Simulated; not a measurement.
# C2H3NSe: one molecule under many settings, part 2 of 2

Gaussian basis; the settings change from run to run. Earlier steps stand in the parts before.

**6. PBEsol/pcseg-2**

Set apart from the defaults: charge +1, multiplicity 2, atoms shaken by 0.03 Å, D4 dispersion.

in.yaml reads:

```yaml
crystal:
  periodic: [false, false, false]
  atoms:
    - {symbol: C, position_ang: [-0.650184, 0.709656, -0.242518]}
    - {symbol: Se, position_ang: [0.695458, 0.364937, 1.082643]}
    - {symbol: C, position_ang: [1.182803, -1.320886, 0.438839]}
    - {symbol: N, position_ang: [1.469388, -2.378340, 0.069230]}
    - {symbol: H, position_ang: [-0.177899, 0.767999, -1.211532]}
    - {symbol: H, position_ang: [-1.009170, 1.770501, 0.031806]}
    - {symbol: H, position_ang: [-1.448857, 0.030738, -0.139950]}
basis:
  gaussian: {orbitals: pcseg-2}
total_charge: 1
magnetization: {spin_polarized: true, initial_magnetization: 1}
hamiltonian: {xc: {name: PBEsol}, dispersion: d4}
output: {forces: true}
```

Started as:

```sh
$ dft run in.yaml --threads 2 --pin off --events-out ev --progress --plain --max-ram 4352MiB
```

Standard output:

```text
Functional definition: PBEsol
  name "PBEsol"
  cite "Perdew et al., Phys. Rev. Lett. 100, 136406 (2008) doi:10.1103/PhysRevLett.100.136406"
  cite "Perdew, Burke & Ernzerhof, Phys. Rev. Lett. 77, 3865 (1996) doi:10.1103/PhysRevLett.77.3865"
  parent pbesol
  exchange = pbesol_x
  correlation = pbesol_c
998 factors; their error is unknown
mean field evaluation 1: about -68854.5560 eV, gradient 7.7e1 eV
mean field evaluation 2: about -68670.9700 eV, gradient 1.6e2 eV
mean field evaluation 4: about -68873.6852 eV, gradient 4.3e1 eV
mean field evaluation 8: about -68882.0922 eV, gradient 6.0e-1 eV
mean field evaluation 16: about -68882.0416 eV, gradient 1.2e-3 eV
mean field -68882.04157204 eV, -2531.3683378477 hartree, gradient 4.8e-5 eV, S^2 0.754159; 2 other end points of the search recorded, 0 dependent functions left out
the calculation of the forces begins
reference -68882.04161137 eV, -2531.3683392932 hartree; 28, 27 occupied and 147, 148 virtual orbitals, 998 factors
Total energy: -68882.08047131 eV, -2531.3697673696 hartree
Atom 0 at    -0.650184     0.709656    -0.242518 Å, force     0.483691     3.121416     1.070781 eV/Å
Atom 1 at     0.695458     0.364937     1.082643 Å, force     0.327020    -1.230217    -0.497284 eV/Å
Atom 2 at     1.182803    -1.320886     0.438839 Å, force    -0.732707     2.804833     1.156147 eV/Å
Atom 3 at     1.469388    -2.378340     0.069230 Å, force     0.530549    -1.852216    -0.661862 eV/Å
Atom 4 at    -0.177899     0.767999    -1.211532 Å, force     0.261131    -0.292702    -0.749837 eV/Å
Atom 5 at    -1.009170     1.770501     0.031806 Å, force     0.329895    -1.234522    -0.302565 eV/Å
Atom 6 at    -1.448857     0.030738    -0.139950 Å, force    -1.199579    -1.316592    -0.015381 eV/Å
Dipole moment:    -0.454381     0.656053    -0.085062 e Å
```

It took 4.3 s on 2 threads of Arm Neoverse V2, shared host; peak memory 0.25 GiB.

Largest force 3.335 eV/Å, ⟨S²⟩ 0.754.

**7. B97M-V/STO-3G**

This run has atoms shaken by 0.15 Å.

in.yaml reads:

```yaml
crystal:
  periodic: [false, false, false]
  atoms:
    - {symbol: C, position_ang: [-0.633296, 0.797244, -0.258094]}
    - {symbol: Se, position_ang: [0.756152, 0.472479, 1.002956]}
    - {symbol: C, position_ang: [1.203039, -1.257373, 0.238159]}
    - {symbol: N, position_ang: [1.264871, -2.507784, -0.096064]}
    - {symbol: H, position_ang: [-0.099435, 0.773232, -1.237710]}
    - {symbol: H, position_ang: [-1.066191, 1.823922, 0.061081]}
    - {symbol: H, position_ang: [-1.346726, 0.049925, -0.260239]}
basis:
  gaussian: {orbitals: STO-3G}
hamiltonian: {xc: {name: B97M-V}}
output: {forces: true}
```

The command is unchanged.

Standard output:

```text
Functional definition: B97M-V
  name "B97M-V"
  cite "Mardirossian & Head-Gordon, J. Chem. Phys. 142, 074111 (2015) doi:10.1063/1.4907719"
  cite "Becke, J. Chem. Phys. 107, 8554 (1997) doi:10.1063/1.475007"
  cite "Vydrov & Van Voorhis, J. Chem. Phys. 133, 244103 (2010) doi:10.1063/1.3521275"
  # Of w^i u^j: cxij and so on, Table III.
  parameter cx00 = 1.000
  parameter cx01 = 1.308
  parameter cx02 = 1.901
  parameter cx10 = 0.416
  parameter cx11 = 3.070
  parameter css00 = 1.000
  parameter css02 = -1.855
  parameter css10 = -5.668
  parameter css32 = -20.497
  parameter css42 = -20.364
  parameter cos00 = 1.000
  parameter cos01 = 1.573
  parameter cos03 = -6.298
  parameter cos10 = 2.535
  parameter cos32 = -6.427
  parameter b = 6.0
  parameter c = 0.01
  gx(w, u) = cx00 + cx01*u + cx02*u^2 + (cx10 + cx11*u)*w
  gss(w, u) = css00 + css02*u^2 + css10*w + (css32*w^3 + css42*w^4)*u^2
  gos(w, u) = cos00 + cos01*u + cos03*u^3 + cos10*w + cos32*w^3*u^2
  exchange = spin_sum(e_x_unif_s*gx(b97_w, b97_u_x))
  correlation = spin_sum(e_c_pw_mod_same_spin*gss(b97_w, b97_u_same))
      + integral(e_c_pw_mod_opposite_spin*gos(b97_w_opposite, b97_u_opposite)) + vv10(b, c)
426 factors; integrals over basis functions are off by at most 2.7e-5 eV
mean field evaluation 1: about -68182.1365 eV, gradient 3.4e1 eV
mean field evaluation 2: about -68140.1588 eV, gradient 1.2e2 eV
mean field evaluation 4: about -68185.1991 eV, gradient 3.4e0 eV
mean field evaluation 8: about -68185.1316 eV, gradient 7.8e-2 eV
mean field -68185.13165311 eV, -2505.7573707097 hartree, gradient 4.6e-5 eV, S^2 0.000000; 0 other end points of the search recorded, 0 dependent functions left out
the calculation of the forces begins
reference -68185.13167955 eV, -2505.7573716813 hartree; 28, 28 occupied and 8, 8 virtual orbitals, 426 factors
Total energy: -68185.13167955 eV, -2505.7573716813 hartree
Atom 0 at    -0.633296     0.797244    -0.258094 Å, force     1.718498     3.843034    -0.660081 eV/Å
Atom 1 at     0.756152     0.472479     1.002956 Å, force     1.525623    -2.276197     0.344415 eV/Å
Atom 2 at     1.203039    -1.257373     0.238159 Å, force    -0.341985    -6.729125    -1.071713 eV/Å
Atom 3 at     1.264871    -2.507784    -0.096064 Å, force    -0.175154     8.430532     2.054985 eV/Å
Atom 4 at    -0.099435     0.773232    -1.237710 Å, force    -1.110862     0.778783     0.415210 eV/Å
Atom 5 at    -1.066191     1.823922     0.061081 Å, force     0.668915    -2.063421    -1.329518 eV/Å
Atom 6 at    -1.346726     0.049925    -0.260239 Å, force    -2.285036    -1.983606     0.246704 eV/Å
Dipole moment:    -0.323375     0.579892    -0.032492 e Å
```

Wall time 2.5 s (2 threads of Arm Neoverse V2, shared host).

Largest force 8.679 eV/Å, dipole 3.19 D.

**8. PBEsol/ANO-RCC-VTZP**

Set apart from the defaults: charge -1, multiplicity 2, D3(BJ) dispersion.

in.yaml reads:

```yaml
crystal:
  periodic: [false, false, false]
  atoms:
    - {symbol: C, position_ang: [-0.645385, 0.741782, -0.239941]}
    - {symbol: Se, position_ang: [0.723142, 0.345525, 1.090100]}
    - {symbol: C, position_ang: [1.173417, -1.303941, 0.440303]}
    - {symbol: N, position_ang: [1.474844, -2.347472, 0.048744]}
    - {symbol: H, position_ang: [-0.199220, 0.760775, -1.230568]}
    - {symbol: H, position_ang: [-1.023135, 1.729549, 0.021912]}
    - {symbol: H, position_ang: [-1.442362, 0.005881, -0.176349]}
basis:
  gaussian: {orbitals: ANO-RCC-VTZP}
total_charge: -1
magnetization: {spin_polarized: true, initial_magnetization: 1}
hamiltonian: {xc: {name: PBEsol}, dispersion: d3bj}
```

Same command.

Standard output:

```text
Functional definition: PBEsol
  name "PBEsol"
  cite "Perdew et al., Phys. Rev. Lett. 100, 136406 (2008) doi:10.1103/PhysRevLett.100.136406"
  cite "Perdew, Burke & Ernzerhof, Phys. Rev. Lett. 77, 3865 (1996) doi:10.1103/PhysRevLett.77.3865"
  parent pbesol
  exchange = pbesol_x
  correlation = pbesol_c
1242 factors; their error is unknown
mean field evaluation 1: about -69651.7445 eV, gradient 4.8e1 eV
mean field evaluation 2: about -69568.3344 eV, gradient 1.2e2 eV
mean field evaluation 4: about -69660.7171 eV, gradient 1.6e1 eV
mean field evaluation 8: about -69661.8048 eV, gradient 2.5e-1 eV
mean field evaluation 16: about -69661.7618 eV, gradient 2.0e-3 eV
mean field evaluation 32: about -69661.6568 eV, gradient 1.6e0 eV
mean field -69661.76180276 eV, -2560.0225278133 hartree, gradient 5.9e-5 eV, S^2 0.750476; 6 other end points of the search recorded, 0 dependent functions left out
reference -69661.76185257 eV, -2560.0225296439 hartree; 29, 28 occupied and 146, 147 virtual orbitals, 1242 factors
Total energy: -69661.81971590 eV, -2560.0246560818 hartree
Relativity: scalar
```

Wall time 11 s (2 threads of Arm Neoverse V2, shared host); peak memory 0.43 GiB.

⟨S²⟩ 0.750.

**9. wB97/def2-mTZVPP**

This run has unrestricted orbitals.

in.yaml, as its differences from that of step 8:

```diff
@@ -11,5 +11,5 @@
 basis:
-  gaussian: {orbitals: ANO-RCC-VTZP}
-total_charge: -1
-magnetization: {spin_polarized: true, initial_magnetization: 1}
-hamiltonian: {xc: {name: PBEsol}, dispersion: d3bj}
+  gaussian: {orbitals: def2-mTZVPP}
+magnetization: {spin_polarized: true, initial_magnetization: 0}
+hamiltonian: {xc: {name: wB97}}
+output: {forces: true}
```

Same command.

Standard output:

```text
Functional definition: wB97
  name "wB97"
  cite "Chai & Head-Gordon, J. Chem. Phys. 128, 084106 (2008) doi:10.1063/1.2834918"
  cite "Becke, J. Chem. Phys. 107, 8554 (1997) doi:10.1063/1.475007"
  parameter omega = 0.4/bohr
  parameter cx1 = 1.13116
  parameter cx2 = -2.74915
  parameter cx3 = 12.0900
  parameter cx4 = -5.71642
  parameter css1 = -2.55352
  parameter css2 = 11.8926
  parameter css3 = -26.9452
  parameter css4 = 17.0927
  parameter cos1 = 3.99051
  parameter cos2 = -17.0066
  parameter cos3 = 1.07292
  parameter cos4 = 8.88211
  # The coefficients of nought are those of the uniform gas.
  exchange = spin_sum(e_x_unif_sr(omega)*poly(b97_u_x, 1, cx1, cx2, cx3, cx4)) + exact_x_lr(omega)
  correlation = spin_sum(e_c_pw_same_spin*poly(b97_u_same, 1, css1, css2, css3, css4))
      + integral(e_c_pw_opposite_spin*poly(b97_u_opposite, 1, cos1, cos2, cos3, cos4))
1066 factors; their error is unknown
324 factors; integrals over basis functions are off by at most 3.9e-5 eV
mean field evaluation 1: about -68961.1008 eV, gradient 3.4e1 eV
mean field evaluation 2: about -68958.4559 eV, gradient 4.4e1 eV
mean field evaluation 4: about -68966.0743 eV, gradient 2.0e0 eV
mean field evaluation 8: about -68966.1029 eV, gradient 3.1e-2 eV
mean field evaluation 16: about -68966.0610 eV, gradient 6.2e-5 eV
mean field -68966.06101443 eV, -2534.4559954053 hartree, gradient 6.2e-5 eV, S^2 0.000000; 0 other end points of the search recorded, 0 dependent functions left out
the calculation of the forces begins
reference -68966.06100617 eV, -2534.4559951016 hartree; 28, 28 occupied and 85, 85 virtual orbitals, 1066 factors
Total energy: -68966.06100617 eV, -2534.4559951016 hartree
Atom 0 at    -0.645385     0.741782    -0.239941 Å, force     0.183133    -0.061487     0.171861 eV/Å
Atom 1 at     0.723142     0.345525     1.090100 Å, force    -0.107889     0.318102     0.100513 eV/Å
Atom 2 at     1.173417    -1.303941     0.440303 Å, force     0.125130    -0.468420    -0.187782 eV/Å
Atom 3 at     1.474844    -2.347472     0.048744 Å, force    -0.057834     0.178141     0.059321 eV/Å
Atom 4 at    -0.199220     0.760775    -1.230568 Å, force    -0.015569     0.010164    -0.083008 eV/Å
Atom 5 at    -1.023135     1.729549     0.021912 Å, force    -0.052948     0.048760    -0.027466 eV/Å
Atom 6 at    -1.442362     0.005881    -0.176349 Å, force    -0.074022    -0.025259    -0.033438 eV/Å
Dipole moment:    -0.461096     0.774010     0.010359 e Å
```

Wall time 6.5 s (2 threads of Arm Neoverse V2, shared host); peak memory 0.29 GiB.

Largest force 0.520 eV/Å, dipole 4.33 D, ⟨S²⟩ 0.000.

**10. HF/aug-pcseg-2**

Set apart from the defaults: charge +1, multiplicity 2, a point charge of 1.00 e beside it, high accuracy, the search for lower states set to light.

in.yaml, as its differences from that of step 9:

```diff
@@ -11,5 +11,7 @@
 basis:
-  gaussian: {orbitals: def2-mTZVPP}
-magnetization: {spin_polarized: true, initial_magnetization: 0}
-hamiltonian: {xc: {name: wB97}}
-output: {forces: true}
+  gaussian: {orbitals: aug-pcseg-2, point_charges: [{charge: 1.00, position_ang: [4.502, 0.034, 0.586]}]}
+total_charge: 1
+magnetization: {spin_polarized: true, initial_magnetization: 1}
+hamiltonian: {xc: {name: HF}}
+accuracy: high
+scf: {lower_state_search: light}
```

Launched as before.

Standard output:

```text
Functional definition: HF
  name "HF"
  cite "Fock, Z. Phys. 61, 126 (1930) doi:10.1007/BF01340294"
  parent pbe
  exchange = exact_x
  correlation = 0
3896 factors; integrals over basis functions are off by at most 4.4e-9 eV
mean field evaluation 1: about -68875.0517 eV, gradient 3.6e1 eV
mean field evaluation 2: about -68875.0581 eV, gradient 3.6e1 eV
mean field evaluation 4: about -68881.9019 eV, gradient 5.3e0 eV
mean field evaluation 8: about -68882.2327 eV, gradient 5.8e-1 eV
mean field evaluation 16: about -68882.2878 eV, gradient 1.4e-3 eV
mean field -68882.28775339 eV, -2531.3773848455 hartree, gradient 2.0e-8 eV, S^2 0.954966; 2 other end points of the search recorded, 0 dependent functions left out
reference -68882.28775339 eV, -2531.3773848455 hartree; 28, 27 occupied and 238, 239 virtual orbitals, 3896 factors
Total energy: -68882.28775339 eV, -2531.3773848455 hartree
```

It took 38 s on 2 threads of Arm Neoverse V2, shared host; peak memory 2.1 GiB.

⟨S²⟩ 0.955. The spin excess of 0.20 shows a contaminated determinant.

**11. The runs in one table**

```csv
level,charge,multiplicity,geometry,functions,energy (eV),time
B2GP-PLYP/def2-mTZVPP,1,2,relaxed,113,-68934.307,8.5 s
wPBEh/def2-TZVPD,0,1,shaken,195,-68950.871,5.5 s
r2SCAN0/6-31G,0,1,"relaxed, point charge",62,-68947.115,6 s
wB97X/x2c-TZVPPall,1,2,shaken,183,-69723.969,45 s
PBEsol/pcseg-2,1,2,shaken,175,-68882.080,4.3 s
B97M-V/STO-3G,0,1,shaken,36,-68185.132,2.5 s
PBEsol/ANO-RCC-VTZP,-1,2,relaxed,175,-69661.820,11 s
wB97/def2-mTZVPP,0,1,relaxed,113,-68966.061,6.5 s
HF/aug-pcseg-2,1,2,"relaxed, point charge",266,-68882.288,38 s
```

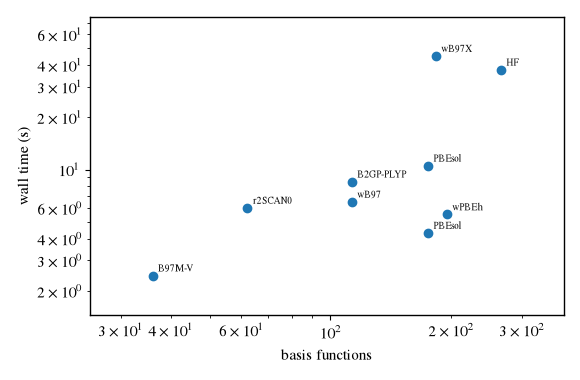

Wall time against the number of basis functions (shared host).

**12. Results**

What follows sums up all 2 parts.

| quantity | value |
| --- | --- |
| runs | 9 |
| quickest | B97M-V/STO-3G, 2.5 s |
| slowest | wB97X/x2c-TZVPPall, 45 s |

In words: The runs differ in state or geometry as well as level, so their energies can't be set against each other. wB97X/x2c-TZVPPall took 18 times as long as B97M-V/STO-3G. The jobs differ in tasks and options as well as level. At the PBE0-D4/def2-TZVP geometry and in the same state, runs without warnings or point charges leave forces up to 0.52 eV/Å (wB97/def2-mTZVPP), against 8.7 eV/Å where the atoms were moved.
